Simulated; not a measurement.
**Single-point calculation, with input and output: NaCl**

The run: single-point calculation of NaCl (Pm-3m, 2 atoms in the cell). Method and program: DFT PBE, scalar-relativistic, plane waves, PAW, no spin polarisation.

The structure derives from an entry of the Crystallography Open Database. It belongs to a series of runs on one base structure; here: volume 13.893 Å³/atom. Figures and captions count atoms from 1; the log counts them from 0 in places.

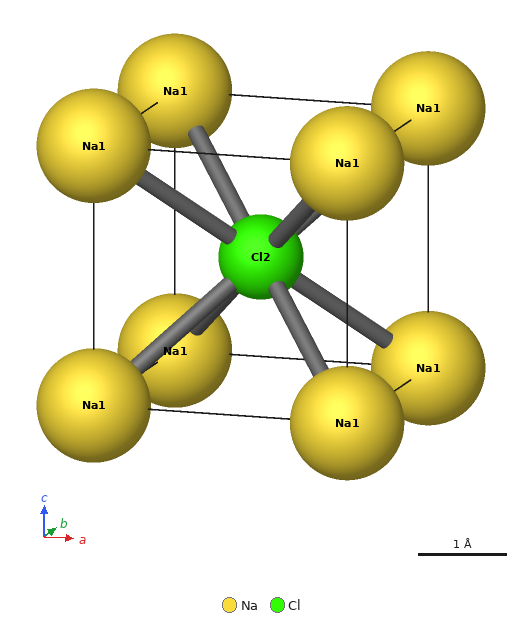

**Figure 1.** The structure (ball-and-stick view of the cell of the calculation, seen slightly off an axis; atoms are numbered from 1 in the order of the input). An atom can appear more than once, as a periodic image. Near neighbours in the periodic cell (some may lie outside the picture): Na has 8 Cl at 2.62 Å; Cl has 8 Na at 2.62 Å.

**Input file**
```yaml
crystal:
  lattice:
    - [3.0288348823, 0.0, 0.0]
    - [0.0, 3.0288348823, 0.0]
    - [0.0, 0.0, 3.0288348823]
  atoms:
    - { symbol: Na, position: [0.0, 0.0, 0.0] }
    - { symbol: Cl, position: [0.5, 0.5, 0.5] }
basis:
  ecutwfc: 420
  ecutrho_ratio: 4
kpoints:
  mp_grid: { grid: [12, 12, 12] }
hamiltonian:
  xc: pbe
scf:
  occupations: { method: gaussian, width: 0.05 }
output:
  forces: true
  stress: true
  eigenvalues: true
```

Run as:
```bash
dft run input.yaml --threads 4 --pin off --max-ram 7168MiB --backend cpu --events-out ev --progress --plain --runs-dir out
```

**The program's output**
```
Engine: dft, aarch64-unknown-linux-gnu
Pseudopotentials: kind: paw
Pseudopotential: Na, paw, valence charge 9, recommended cutoff 420 eV (normal), Na.paw
Pseudopotential: Cl, paw, valence charge 7, recommended cutoff 420 eV (normal), Cl.paw
Functional definition: PBE
  parameter kappa = 0.804
  parameter beta = 0.06672455060314922
  exchange = pbe_x(kappa = kappa, mu = beta*pi^2/3)
  correlation = pbe_c(beta = beta)
Crystal: 2 atoms, lattice volume = 27.786 Å³
Basis set: ecut = 420 eV, 515 PW (Γ), exchange–correlation on 48×48×48 points (8 copies of the dense FFT grid, shifted against one another)
Bands: 12, of which v1, the nominal top of the filled ones, is band 8 counted from 1 (7 counted from 0)
Symmetry: 48 space group operations
Space group: Pm-3m (ITA 221), of the structure as read, at distance tolerance 3.0e-5 Å
k-points: 84 of 1728
Non-local potential: Na, projectors of the file, l = 0: 3, l = 1: 2, l = 2: 1
Non-local potential: Cl, projectors of the file, l = 0: 2, l = 1: 2, l = 2: 2
PAW form: soft (Blöchl's): semilocal exchange-correlation on the pseudo side does not see the compensation charge
PAW one-centre angular grid: Na, 110 points (default); XC on 64 Gauss nodes
PAW one-centre angular grid: Cl, 110 points (default); XC on 64 Gauss nodes
Initial density: superposition of atomic densities (neutral atoms: chi_scale 0, normalization atom), corrected by the library's trained network
Initial wavefunctions: pseudopotential atomic-orbital guess
Functional: x = pbe(κ = 0.804, μ = 0.2195149727645171), c = pbe(β = 0.06672455060314922)
SCF iter   1: F=—  HF=-2568.249189 eV  |F-HF|=—  |Δ(HF+E_count)|=         —  Δρ=4.49e-4  dr2=2.00e-5  ethr=1.77e-3  ⟨swp⟩=8.0  Hψ=6281  notcnv=0
preconditioner: auto → none  [insulator: Δε(μ)=4.954 eV  Ē_g=22.800 eV  σ=0.050 eV  W_gap=1.00  n_scr=6 (ndim 8)  ℏωp=26.4 eV  f_vac=0.001  D(μ)=0.00/eV (n_scr^D=0)  ε∞_Penn≈2.3]
SCF iter   2: F=—  HF=-2568.248920 eV  |F-HF|=—  |Δ(HF+E_count)|=   2.69e-4  Δρ=2.86e-4  dr2=1.76e-5  ethr=1.25e-7  ⟨swp⟩=2.8  Hψ=2493  notcnv=0
SCF iter   3: F=—  HF=-2568.248884 eV  |F-HF|=—  |Δ(HF+E_count)|=   3.57e-5  Δρ=1.15e-4  dr2=2.32e-6  ethr=1.10e-7  ⟨swp⟩=2.0  Hψ=1344  notcnv=0
SCF iter   4: F=—  HF=-2568.248884 eV  |F-HF|=—  |Δ(HF+E_count)|=   3.53e-7  Δρ=4.63e-5  dr2=5.87e-7  ethr=1.45e-8  ⟨swp⟩=2.1  Hψ=1324  notcnv=0
iter 5 did not close the SCF: its close was put off for the readings that it lacked (scf_convergence_deferred on its scf_iter line)
SCF iter   5: F=-2568.248884 eV  HF=-2568.248884 eV  |F-HF|=6.27e-8  |Δ(HF+E_count)|=   2.17e-7  Δρ=1.60e-5  dr2=8.62e-8  ethr=3.67e-9  ⟨swp⟩=2.5  Hψ=1641  notcnv=0
SCF iter   6: F=-2568.248884 eV  HF=-2568.248884 eV  |F-HF|=6.32e-9  |Δ(HF+E_count)|=   3.05e-8  Δρ=5.45e-6  dr2=8.87e-9  ethr=5.39e-10  ⟨swp⟩=2.5  Hψ=3293  notcnv=0
SCF 1 converged in 6 iterations: F = -2568.248884 eV  dr2 = 8.87e-9
  greatest PAW one-centre occupation: 0.999 electrons in one spin orbital (limit 2), on the Na atom at site 0 (counted from 0), in its partial waves of l = 0
```

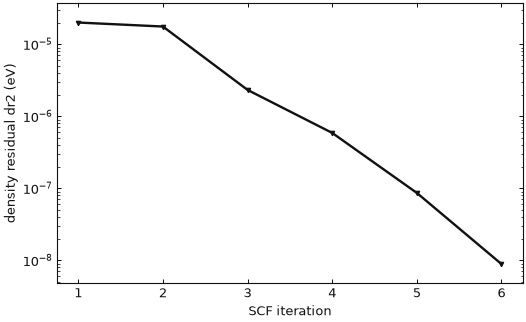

**Figure 2.** Convergence of the self-consistent field: density residual dr2 against the SCF iteration. The residual falls at every step.

```
SCF converged after 6 iterations
Free energy (F): -2568.248884 eV
Harris-Foulkes:  -2568.248884 eV  (|F-HF|=6.32e-9)
Internal energy: -2568.248884 eV  (E = F + TS)
E sigma→0 (E₀):  -2568.248884 eV
Fermi energy:    9.932207 eV
--- Per-component energies (eV) ---
  E_band       = -159.615061
  E_kinetic    = 290.562112
  E_local      = -1246.820795  (includes V_loc(G=0)·N_el)
  E_nonlocal   = 144.699729
  E_hartree    = 432.874040
  E_xc         = -149.997076
  E_vxc        = -177.369486  (∫ρ·V_xc dr)
  E_paw        = -922.588432  (= ΣΔE_a)
  E_vpaw       = -36.433684  (= ΣTr[D̂ρ^β])
  E_aug_tail   = 0.000042  (compensation charges beyond the density's cutoff)
  E_ewald      = -1116.978505
  E_smearing   = -0.000000  (= −TS)
  E_closure    = -0.000000  (closes the sum)
  Σ components = -2568.248884   (vs F -2568.248884, Δ=0.00e0)
--- Forces (eV/Å), atoms counted from 1 ---
  atom   1  Na    -0.00000000     0.00000000     0.00000000
  atom   2  Cl     0.00000000    -0.00000000     0.00000000
  max |Σ_I F_I| component: 2.63e-30 eV/Å
--- Stress (GPa, compression-positive) ---
       31.415393       0.000000      -0.000000
        0.000000      31.415393       0.000000
       -0.000000       0.000000      31.415393
  P = ⅓ Tr σ = 31.4154 GPa (314.154 kbar)
--- Band table (eV; the first three rows and the last of 84) ---
  k-point 0: bands = ["-42.9023", "-14.7764", "-14.7764", "-14.7764", "-8.1301", "6.4768", "6.4768", "6.4768", "13.5558", "14.8915", "14.8915", "24.1666"]
  k-point 1: bands = ["-42.9016", "-14.7922", "-14.7750", "-14.7750", "-8.0674", "6.0302", "6.5020", "6.5020", "13.8112", "14.9877", "15.3223", "23.6197"]
  k-point 2: bands = ["-42.8994", "-14.8348", "-14.7714", "-14.7714", "-7.8905", "5.0098", "6.5722", "6.5722", "14.2582", "15.2718", "16.5631", "22.5336"]
  k-point 83: bands = ["-42.8693", "-14.8854", "-14.8854", "-14.8854", "-5.6159", "3.7717", "3.7717", "3.7717", "14.1343", "14.1343", "14.1343", "22.9403"]
```

**Key numbers**

- outcome: converged
- space group (tolerance 0.01 Å): Pm-3m (221)
- electrons treated: 16
- free energy: −2568.2489 eV
- Fermi energy: 9.932 eV
- gap on the k-point mesh: 4.95 eV
- pressure: 31.42 GPa
- largest force (length of the vector): under 0.001 eV/Å
- hardware: 4 threads of Arm Neoverse V2, 24 GiB of memory available, shared host
- wall time: 0.54 s (CPU time 1.7 s)
- peak memory: 0.29 GiB

**Notes**

The cell is under a pressure of 31 GPa at this level, so it is not at its equilibrium volume.
